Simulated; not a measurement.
# SrAl₂B₂O₇: the ²⁷Al central transition at 9.4 and 18.8 T

SrAl₂B₂O₇ (space group R32, No. 155). The field gradients at the nuclei come from a PBEsol calculation by the program. ²⁷Al has spin 5/2. Drawn is its central transition under fast spinning, to second order in the quadrupolar coupling, with 0.93 ppm of broadening; dotted lines mark the isotropic shift.

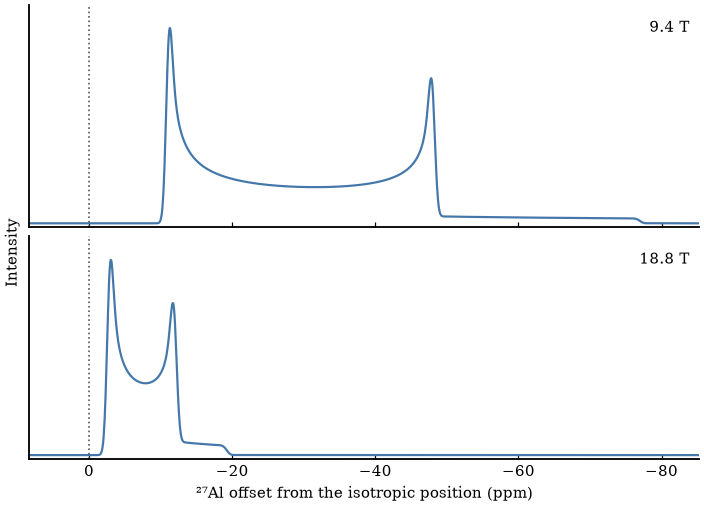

```
site                neighbours  atoms in the computed cell  C_Q (MHz)     η
  Al  four O at 1.68 to 1.73 Å                           2       7.48  0.00
```

The steps and horns of the line aren't separate sites; they belong to crystallites turned differently against the field. The second-order effect pulls the line to the right of its isotropic position, the centre of gravity of Al by 30.8 ppm at 9.4 T and by 7.7 ppm at 18.8 T. In ppm it falls with the square of the field, so the width shrinks by the same factor, 4.0.

Measured cost: 2.6 s on 4 threads of Arm Neoverse V2, shared host (SCF and fields at the nuclei, PBEsol, SrAl2B2O7, 12 atoms, k-mesh 4×4×4, cutoff 420 eV).
